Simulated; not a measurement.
## CrAuS2 (charge −0.1): single-point calculation

The run: single-point calculation of CrAuS2 (4 atoms in the cell, total charge −0.1). Method and program: DFT PBE, scalar-relativistic, plane waves, PAW, spin-polarised.

The structure derives from an entry of the Crystallography Open Database. Figures and captions count atoms from 1; the log counts them from 0 in places.

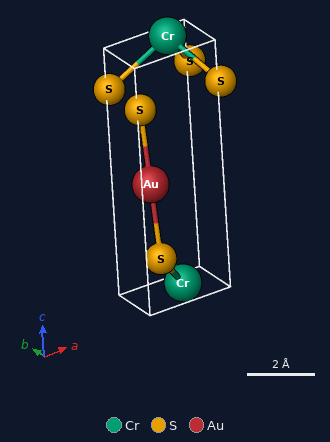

Fig. 1: The structure (ball-and-stick view of the cell of the calculation, seen slightly off an axis).

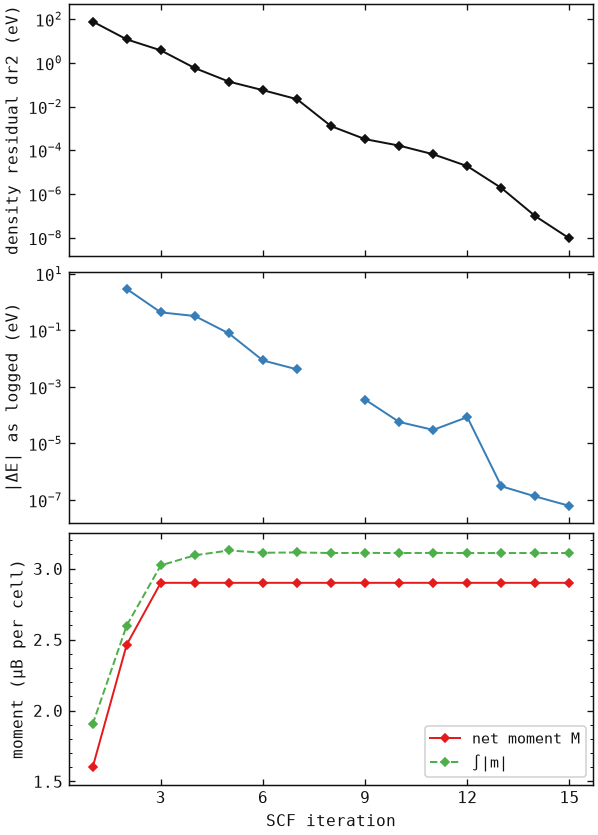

Fig. 2: Convergence of the self-consistent field: density residual dr2, size of the energy change and magnetic moment against the SCF iteration. The residual falls at every step. The net moment goes from 1.6 to 2.9 μB per cell.

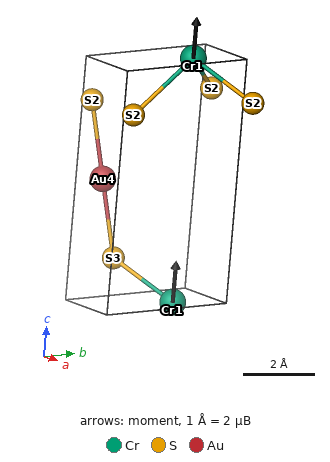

Fig. 3: Magnetic moments of the sites as black arrows (ball-and-stick view of the cell of the calculation, seen slightly off an axis; atoms are numbered from 1 in the order of the input); small moments hardly show. The run is collinear, so the axis drawn is arbitrary. Site moments: Cr1 (2.55 μB). They are counted near the atoms and needn't add up to the moment of the cell.

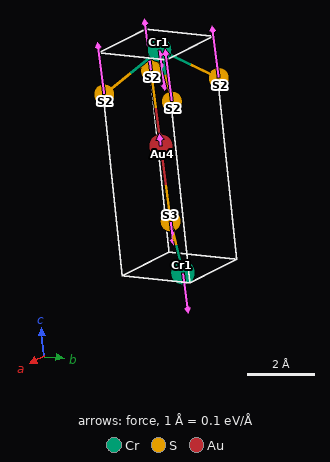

Fig. 4: Forces on the atoms as pink arrows (ball-and-stick view of the cell of the calculation, seen slightly off an axis; atoms are numbered from 1 in the order of the input). The largest act on S2 (0.17 eV/Å); Cr1 (0.13 eV/Å); S3 (0.08 eV/Å). The geometry is not a stationary point of this energy.

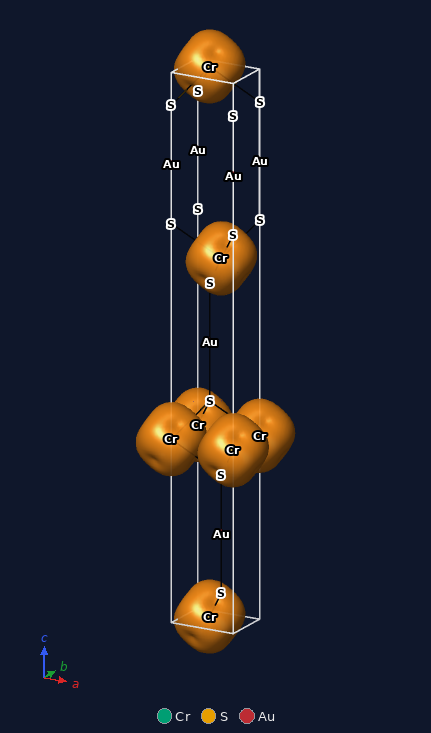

Fig. 5: Isosurfaces of the magnetisation density (up minus down) at +0.03 (orange) and −0.03 e/Å³ (purple), seen slightly off an axis. Sticks mark near contacts. The outline is the cell set on symmetry axes. The cell of the calculation (4 atoms) carries 2.9 μB net. In a PAW calculation such maps are meaningful between the atoms, not at the nuclei.

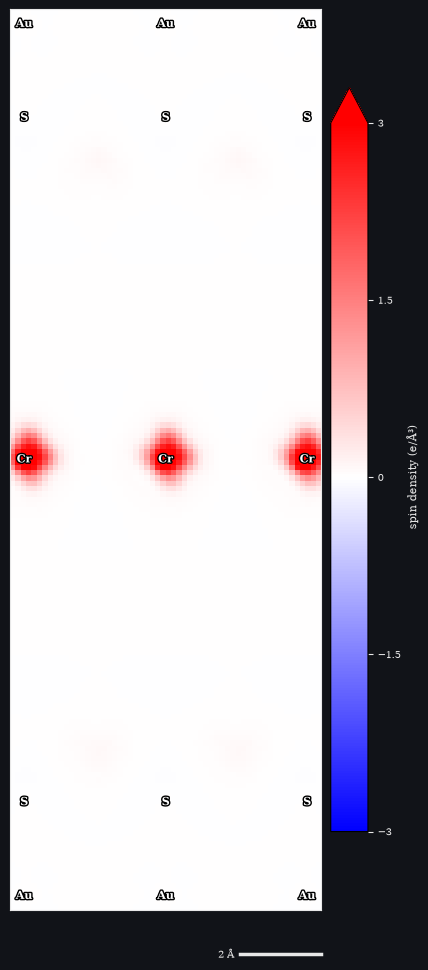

Fig. 6: Magnetisation density (up minus down) on the (010) plane of the conventional cell. The cell of the calculation (4 atoms) carries 2.9 μB net.

The input that produced these results follows, with the program's output.

**Input**
```yaml
crystal:
  lattice:
    - [-1.74115, 3.0157602636, 0.0]
    - [-3.4823, 0.0, 0.0]
    - [-1.74115, 1.0052534212, 7.1543333333]
  atoms:
    - { symbol: Cr, position: [0.666733333, 0.666733333, 0.9998], spin: 2.61 }
    - { symbol: S, position: [0.0597, 0.0597, 0.8209], spin: -0.02 }
    - { symbol: S, position: [0.2747, 0.2747, 0.1759], spin: -0.03 }
    - { symbol: Au, position: [0.1673, 0.1673, 0.4981], spin: 0.01 }
magnetization:
  spin_polarized: true
total_charge: -0.1
basis:
  ecutwfc: 420
  fft_grid_basis: typed
kpoints:
  mp_grid: { grid: [9, 9, 10] }
hamiltonian:
  xc: pbe
  pseudopotentials: { kind: paw }
scf:
  occupations: { method: gaussian, width: 0.05 }
output:
  forces: true
  stress: true
  eigenvalues: true
  bader: true
  write_density: true
  volumetric_format: npy
  populations: true
```

Command:
```bash
dft run input.yaml --threads 2 --pin off --max-ram 4096MiB --backend cpu --events-out ev --progress --plain --runs-dir out
```

**Log**
```
Warning: crystal.symmetry: narrowed to the stabiliser of the k-point mesh — unitary ops 6 → 2; excluded 4 operations that carry a point of the 9×9×10 mesh (shift [0, 0, 0]) off the mesh (the run samples exactly the mesh kpoints.mp_grid names, as under crystal.symmetry.detect: false, and its converged state has the mesh's symmetry, not the crystal's; ε∞, the Born charges and the force constants of a linear response (`dielectric:` by the response, `phonons.method: dfpt`) are averaged over those of the crystal's operations that the state keeps within a tolerance, where `mesh_tensors`, `unaveraged_element` or `gamma_mean_max_change_ev_ang2` stands beside them; a row that `dielectric.field_direction` solves alone is averaged likewise, with nothing beside; a Γ-centred mesh of equal divisions is mapped onto itself by every operation and keeps the whole group, as does a half-shifted one under kpoints.further_shifts: images)
Engine: dft, aarch64-unknown-linux-gnu
Pseudopotentials: kind: paw
Pseudopotential: Cr, paw, valence charge 14, recommended cutoff 420 eV (normal), Cr.paw
Pseudopotential: S, paw, valence charge 6, recommended cutoff 420 eV (normal), S.paw
Pseudopotential: Au, paw, valence charge 19, recommended cutoff 420 eV (normal), Au.paw
Functional definition: PBE
  parameter kappa = 0.804
  parameter beta = 0.06672455060314922
  exchange = pbe_x(kappa = kappa, mu = beta*pi^2/3)
  correlation = pbe_c(beta = beta)
Crystal: 4 atoms, lattice volume = 75.133 Å³
Basis set: ecut = 420 eV, 1451 PW (Γ), exchange–correlation on 48×48×100 points (8 copies of the dense FFT grid, shifted against one another)
Bands: 29, of which v1, the nominal top of the filled ones, is band 23 counted from 1 (22 counted from 0)
Symmetry: 2 space group operations
k-points: 230 of 810 (time reversal used)
Non-local potential: Cr, projectors of the file, l = 0: 3, l = 1: 2, l = 2: 3, l = 3: 1
Non-local potential: S, projectors of the file, l = 0: 2, l = 1: 2, l = 2: 2
Non-local potential: Au, projectors of the file, l = 0: 3, l = 1: 2, l = 2: 2, l = 3: 1
PAW form: soft (Blöchl's): semilocal exchange-correlation on the pseudo side does not see the compensation charge
PAW one-centre angular grid: Cr, 590 points (default); XC on 64 Gauss nodes
PAW one-centre angular grid: S, 110 points (default); XC on 64 Gauss nodes
PAW one-centre angular grid: Au, 590 points (default); XC on 64 Gauss nodes
Initial density: superposition of atomic densities (chi_scale 0.1, normalization cell, long waves kept (reshape's long-wave potential 0.32 eV rms))
Starting moments: Σ|m| = 2.67 μB on 4 of 4 sites
Initial wavefunctions: pseudopotential atomic-orbital guess
Functional: x = pbe(κ = 0.804, μ = 0.2195149727645171), c = pbe(β = 0.06672455060314922)
SCF iter   1: F=—  HF=-18335.904719 eV  |F-HF|=—  |Δ(HF+E_count)|=         —  Δρ=9.27e-2 (↑8.59e-2 ↓9.27e-2)  dr2=7.76e1  dr2_m=3.07e-1  M=1.599 μB ∫|m|=1.903 μB  β_m=0.30  ethr=3.10e-3  ⟨swp⟩=5.8  Hψ=56284  notcnv=0
Mixer restart at iter 1: flushing history
preconditioner: auto → Kerker (q_TF=auto, 2.506 Å⁻¹)  [metal: Δε(μ)=0.000 eV  Ē_g=7.530 eV  σ=0.050 eV  W_gap=0.00  n_scr=22 (ndim 8)  ℏωp=23.1 eV  f_vac=0.000  D(μ)=4.01/eV (n_scr^D=36)]
spin=Collinear: Kerker preconditioning applied to the charge; magnetization (m = ρ↑ − ρ↓) channel mixes plain (no charge-response kernel on spin).
SCF iter   2: F=—  HF=-18333.005263 eV  |F-HF|=—  |Δ(HF+E_count)|=    2.90e0  Δρ=3.28e-2 (↑3.09e-2 ↓3.28e-2)  dr2=1.18e1  dr2_m=1.09e-1  M=2.464 μB ∫|m|=2.599 μB  β_m=0.35  ethr=3.10e-3  ⟨swp⟩=3.0  Hψ=31226  notcnv=0  defer=715
SCF iter   3: F=—  HF=-18332.575224 eV  |F-HF|=—  |Δ(HF+E_count)|=   4.30e-1  Δρ=2.74e-2 (↑2.14e-2 ↓2.74e-2)  dr2=3.72e0  dr2_m=2.57e-1  M=2.900 μB ∫|m|=3.023 μB  β_m=0.56  ethr=3.10e-3  ⟨swp⟩=2.8  Hψ=22514  notcnv=0  defer=662
SCF iter   4: F=—  HF=-18332.255243 eV  |F-HF|=—  |Δ(HF+E_count)|=   3.20e-1  Δρ=1.14e-2 (↑1.14e-2 ↓7.42e-3)  dr2=5.75e-1  dr2_m=8.51e-3  M=2.900 μB ∫|m|=3.094 μB  β_m=0.54  ethr=3.10e-3  ⟨swp⟩=3.0  Hψ=22245  notcnv=0  defer=643
SCF iter   5: F=—  HF=-18332.177729 eV  |F-HF|=—  |Δ(HF+E_count)|=   7.75e-2  Δρ=6.16e-3 (↑6.16e-3 ↓5.33e-3)  dr2=1.38e-1  dr2_m=1.12e-2  M=2.900 μB ∫|m|=3.128 μB  β_m=0.77  ethr=1.28e-3  ⟨swp⟩=2.2  Hψ=20595  notcnv=0  defer=643
SCF iter   6: F=—  HF=-18332.186319 eV  |F-HF|=—  |Δ(HF+E_count)|=   8.59e-3  Δρ=4.05e-3 (↑4.05e-3 ↓2.69e-3)  dr2=5.60e-2  dr2_m=2.58e-3  M=2.900 μB ∫|m|=3.112 μB  β_m=0.73  ethr=3.05e-4  ⟨swp⟩=2.1  Hψ=20471  notcnv=0  defer=643
SCF iter   7: F=—  HF=-18332.182150 eV  |F-HF|=—  |Δ(HF+E_count)|=   4.17e-3  Δρ=2.00e-3 (↑2.00e-3 ↓1.75e-3)  dr2=2.17e-2  dr2_m=2.09e-4  M=2.900 μB ∫|m|=3.114 μB  β_m=0.87  ethr=1.24e-4  ⟨swp⟩=1.8  Hψ=14026  notcnv=0  defer=643
SCF iter   8: F=—  HF=-18332.180245 eV  |F-HF|=—  |Δ(HF+E_count)|=         —  Δρ=9.89e-4 (↑9.89e-4 ↓4.88e-4)  dr2=1.27e-3  dr2_m=2.46e-4  M=2.900 μB ∫|m|=3.110 μB  β_m=0.87  ethr=4.82e-5  ⟨swp⟩=2.3  Hψ=19287  notcnv=0  defer=642
Mixer restart at iter 8: flushing history
SCF iter   9: F=—  HF=-18332.180601 eV  |F-HF|=—  |Δ(HF+E_count)|=   3.56e-4  Δρ=1.80e-4 (↑1.80e-4 ↓1.65e-4)  dr2=3.22e-4  dr2_m=1.06e-6  M=2.900 μB ∫|m|=3.111 μB  β_m=0.86  ethr=2.81e-6  ⟨swp⟩=2.1  Hψ=24502  notcnv=0  defer=640
SCF iter  10: F=—  HF=-18332.180543 eV  |F-HF|=—  |Δ(HF+E_count)|=   5.76e-5  Δρ=2.42e-4 (↑2.42e-4 ↓1.22e-4)  dr2=1.63e-4  dr2_m=3.20e-6  M=2.900 μB ∫|m|=3.110 μB  β_m=0.85  ethr=7.15e-7  ⟨swp⟩=2.4  Hψ=18652  notcnv=0  defer=640
SCF iter  11: F=—  HF=-18332.180513 eV  |F-HF|=—  |Δ(HF+E_count)|=   3.02e-5  Δρ=2.06e-4 (↑2.06e-4 ↓6.48e-5)  dr2=6.55e-5  dr2_m=4.86e-6  M=2.900 μB ∫|m|=3.111 μB  β_m=0.80  ethr=3.61e-7  ⟨swp⟩=2.0  Hψ=21689  notcnv=0  defer=640
SCF iter  12: F=—  HF=-18332.180598 eV  |F-HF|=—  |Δ(HF+E_count)|=   8.54e-5  Δρ=7.90e-5 (↑7.90e-5 ↓4.04e-5)  dr2=1.88e-5  dr2_m=3.75e-7  M=2.900 μB ∫|m|=3.110 μB  β_m=0.90  ethr=1.45e-7  ⟨swp⟩=1.6  Hψ=14175  notcnv=0  defer=640
SCF iter  13: F=—  HF=-18332.180598 eV  |F-HF|=—  |Δ(HF+E_count)|=   3.08e-7  Δρ=1.47e-5 (↑1.43e-5 ↓1.47e-5)  dr2=1.88e-6  dr2_m=1.85e-9  M=2.900 μB ∫|m|=3.110 μB  β_m=0.90  ethr=4.18e-8  ⟨swp⟩=2.6  Hψ=21210  notcnv=0  defer=640
SCF iter  14: F=—  HF=-18332.180598 eV  |F-HF|=—  |Δ(HF+E_count)|=   1.34e-7  Δρ=5.97e-6 (↑5.97e-6 ↓5.34e-6)  dr2=9.61e-8  dr2_m=1.85e-10  M=2.900 μB ∫|m|=3.110 μB  β_m=0.95  ethr=4.18e-9  ⟨swp⟩=2.2  Hψ=17857  notcnv=0  defer=640
SCF iter  15: F=-18332.180598 eV  HF=-18332.180598 eV  |F-HF|=2.35e-9  |Δ(HF+E_count)|=   6.24e-8  Δρ=1.64e-6 (↑1.64e-6 ↓1.60e-6)  dr2=9.22e-9  dr2_m=8.52e-12  M=2.900 μB ∫|m|=3.110 μB  ethr=2.13e-10  ⟨swp⟩=8.9  Hψ=59669  notcnv=0
SCF 1 converged in 15 iterations: F = -18332.180598 eV  dr2 = 9.22e-9
  greatest PAW one-centre occupation: 1.000 electrons in one spin orbital (limit 2), on the Au atom at site 3 (counted from 0), in its partial waves of l = 0
SCF converged after 15 iterations
Magnetization: 2.9000 μB (24.0000 up, 21.1000 down)
Absolute magnetization: 3.1113 μB (∫|ρ↑−ρ↓|, with the PAW one-centre terms)
Spin contamination: 0.0541 ħ² per cell (⟨S²⟩ above its minimum at these occupations)
Per-site moments (μB) at R_I (Å): [(2.5460437986111053, 0.978714871073456), (-0.02414084105506102, 0.9526352549955616), (-0.025756045690303174, 0.9508645574955698), (0.0006301184537266387, 0.9508645574955698)]
Free energy (F): -18332.180598 eV
Harris-Foulkes:  -18332.180598 eV  (|F-HF|=2.35e-9)
Internal energy: -18332.180054 eV  (E = F + TS)
E sigma→0 (E₀):  -18332.180326 eV
Entropy (-TS):   -0.000544 eV (-0.136 meV/atom)
Fermi energy:    11.026577 eV
--- Per-component energies (eV) ---
  E_band       = -612.223174
  E_kinetic    = 1164.439642
  E_local      = -4625.563644  (includes V_loc(G=0)·N_el)
  E_nonlocal   = 212.068849
  E_hartree    = 1939.892233
  E_xc         = -562.512509
  E_vxc        = -628.944135  (∫ρ·V_xc dr)
  E_paw        = -12104.759526  (= ΣΔE_a)
  E_vpaw       = -614.013546  (= ΣTr[D̂ρ^β])
  E_aug_tail   = 0.001781  (compensation charges beyond the density's cutoff)
  E_ewald      = -4355.746880
  E_smearing   = -0.000544  (= −TS)
  E_closure    = -0.000000  (closes the sum)
  E_deformation_potential = -1.626120  (in the stress; not in F)
  Σ components = -18332.180598   (vs F -18332.180598, Δ=0.00e0)
--- Forces (eV/Å), atoms counted from 1 ---
  atom   1  Cr    -0.00000259     0.00000149    -0.13184020
  atom   2  S     -0.00015842     0.00009147     0.16708616
  atom   3  S      0.00015985    -0.00009229    -0.07886971
  atom   4  Au     0.00000115    -0.00000066     0.04362081
  max |Σ_I F_I| component: 2.94e-6 eV/Å
--- Stress (GPa, compression-positive) ---
        1.706144      -0.000730       0.000759
       -0.000730       1.705302      -0.000438
        0.000759      -0.000438       2.058764
  P = ⅓ Tr σ = 1.8234 GPa (18.234 kbar)
--- Band table (eV; the first three rows and the last of 460) ---
  k-point 0 ↑: bands = ["-94.4819", "-62.2500", "-46.2614", "-45.7676", "-45.7676", "-33.6085", "-33.6058", "-33.6058", "-4.2234", "-2.5139", "2.7595", "5.8031", "6.1446", "6.1446", "7.2052", "7.2052", "7.4272", "7.4272", "8.0702", "8.7182", "9.0562", "9.0562", "9.6013", "9.6013", "13.1165", "13.1165", "13.1382", "15.4658", "17.9270"]
  k-point 1 ↑: bands = ["-94.4819", "-62.2500", "-46.2614", "-45.7676", "-45.7676", "-33.6085", "-33.6058", "-33.6058", "-4.2052", "-2.5562", "2.8596", "5.8022", "6.1650", "6.1650", "7.2054", "7.2054", "7.3729", "7.3729", "7.6982", "8.9686", "9.0512", "9.0512", "9.6683", "9.6684", "13.0770", "13.0770", "13.1875", "15.5737", "17.6291"]
  k-point 2 ↑: bands = ["-94.4819", "-62.2500", "-46.2614", "-45.7676", "-45.7676", "-33.6085", "-33.6058", "-33.6058", "-4.1538", "-2.6683", "3.1465", "5.7974", "6.2256", "6.2256", "7.0524", "7.2058", "7.2058", "7.2314", "7.2314", "9.0419", "9.0419", "9.2724", "9.8367", "9.8367", "12.9697", "12.9697", "13.3215", "15.8697", "17.1670"]
  k-point 229 ↓: bands = ["-94.4845", "-59.4391", "-46.2645", "-45.7840", "-45.7754", "-30.9162", "-30.8404", "-30.8163", "-2.7552", "-2.2893", "4.0017", "4.7830", "5.2394", "6.1302", "6.6043", "7.0360", "7.3024", "7.9759", "8.0729", "8.4845", "9.3728", "11.2923", "12.3835", "12.6126", "12.8332", "13.3575", "14.1513", "14.5887", "17.6797"]
--- Löwdin populations: 4 sites ---
  site symbol       q [e]    m [muB]
     0     Cr     13.3791     2.9092
     1      S      6.3776    -0.0345
     2      S      6.3696    -0.0390
     3     Au     18.7183     0.0252
  spilling = 0.005664 (of n_electrons = 45.100000)
--- Bader charges: 4 sites ---
  site symbol  charge [e]  shift [e]    m [muB]
     0     Cr      1.2675     0.0019     2.7715
     1      S     -0.7454     0.0031     0.0503
     2      S     -0.7445     0.0032     0.0515
     3     Au      0.1224     0.0044     0.0267
  estimated error of the sums over rays = 5.4e-4 e
```

**Key numbers**

```json
{"quantity": "outcome", "value": "converged"}
{"quantity": "space group (tolerance 0.01 Å)", "value": "R3m (160)"}
{"quantity": "electrons treated", "value": "45.100"}
{"quantity": "free energy", "value": "−18332.1806 eV"}
{"quantity": "Fermi energy", "value": "11.027 eV"}
{"quantity": "gap on the k-point mesh", "value": "none (metallic)"}
{"quantity": "net moment of the cell", "value": "2.90 μB"}
{"quantity": "integrated absolute moment", "value": "3.11 μB"}
{"quantity": "pressure", "value": "1.82 GPa"}
{"quantity": "largest force (length of the vector)", "value": "0.167 eV/Å"}
{"quantity": "hardware", "value": "2 threads of Arm Neoverse N1, 98 GiB of memory available, shared host"}
{"quantity": "wall time", "value": "2.8 min (CPU time 5.5 min)"}
{"quantity": "peak memory", "value": "0.92 GiB"}
```

Warnings of the run: the k-point mesh lowers the symmetry that the run can use. Spin–orbit coupling is left out, which matters for Au.
